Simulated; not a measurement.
# Eu³⁺ in [Xe] 4f6: an all-electron calculation

Aim: the levels, the sizes of the orbitals and the parts of the energy of the europium ion Eu3+.

Method: scalar-relativistic Kohn-Sham, r2SCAN, spin-polarised, spherical densities, finite nucleus; open shells are filled with parallel spins first. Code: a radial shooting solver on a logarithmic mesh, Libxc functionals.

## (1) Starting point

```
element            : europium (Z = 63)
charge             : +3
electrons          : 60
configuration      : [Xe] 4f6
nuclear rms radius : 5.1115 fm
```

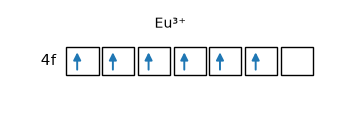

The shells outside the core, filled by Hund's rule for the drawing.

In the logs a row gives level, spin channel, occupation and eigenvalue; Etot, Ekin, Encl (electron-nucleus), Eh (Hartree) and Exc are energies, all in hartree; err is the last residual, it the number of iterations.

## (2) Self-consistent calculation

Settings of this run:

```text
Z 63
configuration [Xe] 4f6 6s0 5d0 6p0 5f0
relativity scalar-relativistic
functional r2scan,r2scan
spin polarised
nucleus finite rms 5.1115 fm
c 137.035999084
```

Run with:

```sh
python run_ks.py task.json out
```

The same process makes all the runs of this session.

Output:

```text
1s      1   1.0000       -1781.14666745
2s      1   1.0000        -294.21692302
2p      1   3.0000        -262.13840536
3s      1   1.0000         -65.98806337
3p      1   3.0000         -55.95170707
3d      1   5.0000         -42.52300943
4s      1   1.0000         -14.26394318
4p      1   3.0000         -10.94166670
4d      1   5.0000          -6.29364806
4f      1   6.0000          -1.28592294
5s      1   1.0000          -2.77231477
5p      1   3.0000          -1.93327513
6s      1   0.0000          -0.77596660
5d      1   0.0000          -0.89820190
6p      1   0.0000          -0.58609375
5f      1   0.0000          -0.30986507
1s      2   1.0000       -1781.14647806
2s      2   1.0000        -294.21758245
2p      2   3.0000        -262.13848272
3s      2   1.0000         -65.88739609
3p      2   3.0000         -55.85089339
3d      2   5.0000         -42.44444159
4s      2   1.0000         -14.01597447
4p      2   3.0000         -10.69195154
4d      2   5.0000          -6.04156020
4f      2   0.0000          -1.05718893
5s      2   1.0000          -2.65085552
5p      2   3.0000          -1.84623656
6s      2   0.0000          -0.72848176
5d      2   0.0000          -0.84656642
6p      2   0.0000          -0.54387643
5f      2   0.0000          -0.29044608
Etot -10843.265980018114
Ekin 11616.124542670525
Encl -26361.23633261634
Eh 4143.7443156256195
Exc -241.89850569791795
err 1.3541440801944719e-06
it 12
```

Run time: 0.28 s. Hardware: 1 thread of Intel Xeon Platinum 8488C, shared host; peak memory 0.24 GiB.

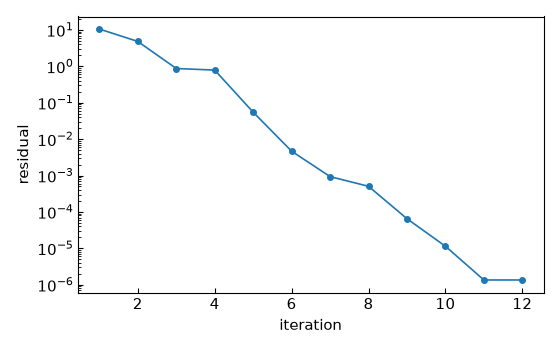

Residual of the self-consistent cycle.

## (3) Radial structure

Radial moments (bohr):

```csv
level,occupation,energy (eV),<r>,outermost maximum (interpolated),90 % within,nodes
1s up,1,-48467,0.02232,0.0142,0.0404,0
1s down,1,-48467,0.02232,0.0142,0.0404,0
2s down,1,-8006.1,0.09509,0.0805,0.147,1
2s up,1,-8006.1,0.09509,0.0805,0.147,1
2p down,3,-7133.2,0.08390,0.0651,0.137,0
2p up,3,-7133.1,0.08390,0.0651,0.137,0
3s up,1,-1795.6,0.2493,0.229,0.366,2
3s down,1,-1792.9,0.2490,0.229,0.365,2
3p up,3,-1522.5,0.2479,0.224,0.371,1
3p down,3,-1519.8,0.2476,0.224,0.370,1
3d up,5,-1157.1,0.2261,0.184,0.352,0
3d down,5,-1155.0,0.2258,0.184,0.352,0
4s up,1,-388.14,0.5658,0.527,0.812,3
4s down,1,-381.39,0.5657,0.527,0.811,3
4p up,3,-297.74,0.5985,0.550,0.870,2
4p down,3,-290.94,0.5985,0.550,0.869,2
4d up,5,-171.26,0.6517,0.573,0.978,1
4d down,5,-164.40,0.6528,0.572,0.980,1
5s up,1,-75.439,1.343,1.22,1.93,4
5s down,1,-72.133,1.374,1.23,1.97,4
5p up,3,-52.607,1.537,1.37,2.23,3
5p down,3,-50.239,1.576,1.39,2.29,3
4f up,6,-34.992,0.8620,0.585,1.46,0
4f down,0,-28.768,0.9077,0.588,1.57,0
5d up,0,-24.441,2.119,1.78,3.18,2
5d down,0,-23.036,2.164,1.83,3.25,2
6s up,0,-21.115,3.167,2.93,4.50,5
6s down,0,-19.823,3.246,2.97,4.67,5
```

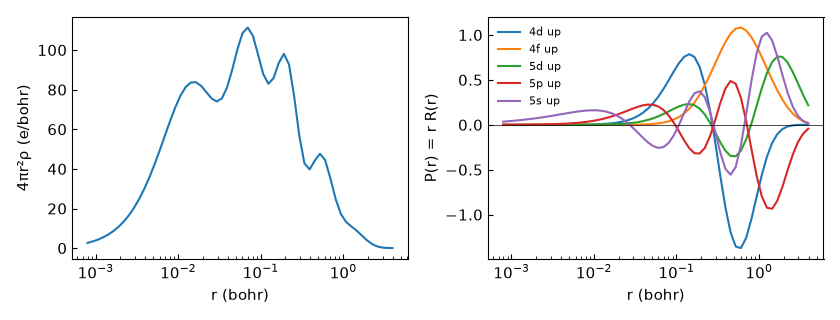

Left: shells in the radial density. Right: radial functions of the outer levels.

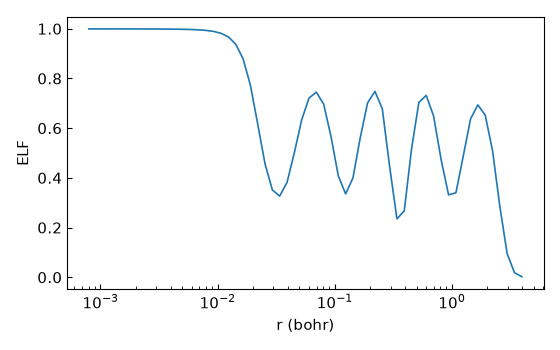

Electron localisation function against radius.

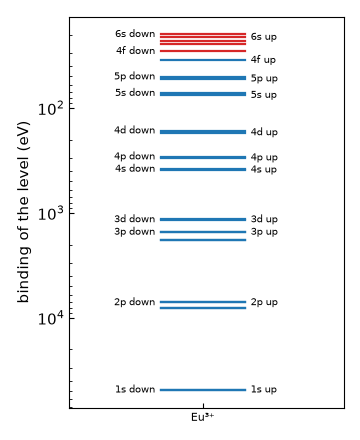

Level scheme on a logarithmic scale; filled levels blue, empty ones red.

Radial Coulomb (F) and exchange (G) integrals, eV:

| integral | shells | value |
| --- | --- | --- |
| F0 | 4f, 4f | 29.291 |
| F2 | 4f, 4f | 13.843 |
| F4 | 4f, 4f | 8.669 |
| F6 | 4f, 4f | 6.231 |
| F0 | 4f, 5p | 18.985 |
| F2 | 4f, 5p | 6.725 |
| G2 | 4f, 5p | 3.540 |
| G4 | 4f, 5p | 2.741 |
| F0 | 4f, 5s | 21.065 |
| G3 | 4f, 5s | 4.067 |

X-ray form factor f at sin θ/λ (1/Å): 0.05: 59.35, 0.15: 54.83, 0.25: 48.26, 0.4: 39.29, 0.6: 30.85, 1: 20.58, 1.5: 14.99.

## (4) Results

```
                        quantity                     value
                    total energy       -10843.2660 hartree
exchange-correlation share of it                    2.23 %
                            −T/E                    1.0713
          highest occupied level         4f up, -34.992 eV
    most extended occupied level  5p down, <r> = 1.58 bohr
 radius at density 0.001 e/bohr³                 3.26 bohr
    maxima of the radial density                         4
         ionisation energy, NIST       42.9 (semi-emp.) eV
```

What this shows: The radial density shows 4 maxima for 5 occupied principal shells; where shells overlap, one shows as a shoulder or not at all. −T/E is 1.071: with relativity the kinetic term as defined here no longer equals −E. The top level binds by 34.992 eV, 81 % of the NIST ionisation energy of 42.9 eV; the potential of a semilocal functional falls off too fast, so its top eigenvalue is too shallow. Open shells are spherical and high-spin; term and fine-structure splittings are not resolved. Spin-orbit splitting is averaged out at the scalar-relativistic level.
